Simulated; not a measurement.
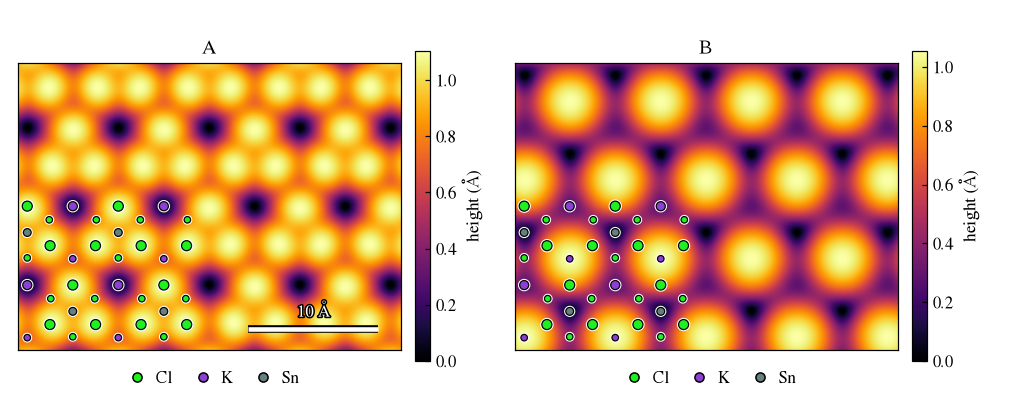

Two constant-current images of the same area of K2SnCl6(111) (Fm-3m bulk, 6 atomic planes (those closer than 0.6 Å count as one), 8 Å, Cl3K-terminated), one at −3.20 V (set point 1.9 × 10⁻⁵ e/Å³) and one at +2.40 V (3.0 × 10⁻⁷ e/Å³), with the atoms seen from above drawn over one corner (deeper ones smaller).

Images follow the Tersoff–Hamann model: the current is the local density of the sample's states between the Fermi level and the bias, at the tip's centre. Zero bias is put in the middle of the gap by convention. Bias windows are sharp sums over the levels of the k mesh.

The calculation used DFT LDA, scalar-relativistic, plane waves, PAW. Cutoff 420 eV, 12 × 12 k-points, Gaussian smearing 0.05 eV, dipole correction. The slab is a cut without reconstruction beyond its cell, at the source's lattice constants, with its lower half held fixed and the rest relaxed. No spin polarisation. Spin–orbit coupling is left out; with Sn it can shift levels and gaps. The run warns that the functional's potential is rough in the thin density of the vacuum, where the tip is; weak contrasts and barriers may feel it.

> Which image shows the filled states?

Image A. The filled states (−3.20 V) are brightest over the top Cl atoms, the empty states (+2.40 V) over the sites above the K atoms 2.7 Å below the top plane.

Time and hardware: of two timed runs behind this (inputs of 18 atoms), the shorter took 5 min of wall time and the longer 7.5 min, on 2 threads of Arm Neoverse N1. For example: LDA relaxation, 7.5 min. Launch command: `dft run input.yaml --threads 2 --pin off --max-ram 4423MiB --backend cpu --events-out ev --progress --plain --runs-dir out`. The hosts were shared, and the program was a development build.
